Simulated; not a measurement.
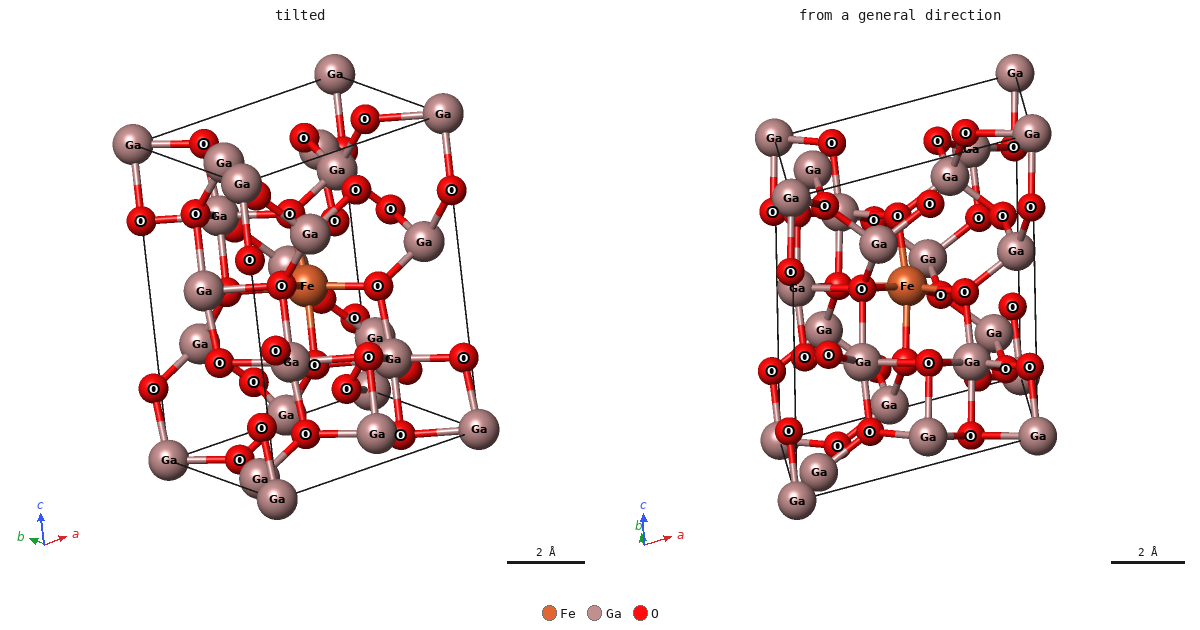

The crystal in a ball-and-stick representation, seen slightly off an axis and from a general direction. The supercell is outlined; an atom on or near a face, edge or corner is repeated at each equivalent position. The host is Ga₂O₃, in a cell of 40 sites, and the cell is neutral.

Question: What kind of defect was put in?

Answer: Iron on a gallium site (a substitutional impurity). It is bonded to six O in a distorted octahedral arrangement at about 2.0 to 2.1 Å.

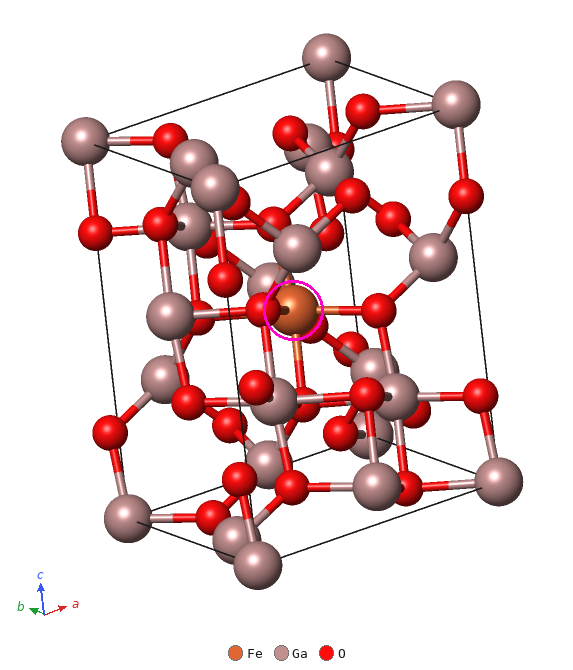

The same cell with a ring at the defect's site.

The atoms were relaxed in the host's cell with DFT r2SCAN, scalar-relativistic, plane waves, PAW.

Run time: the r2SCAN relaxation behind this (40 atoms in its input) needed 7.6 min (wall time) on 8 threads of Intel Xeon at 2.5 GHz (Skylake/Cascade Lake), with a peak memory of 4.8 GiB. The machine was shared, and the program was a development build.
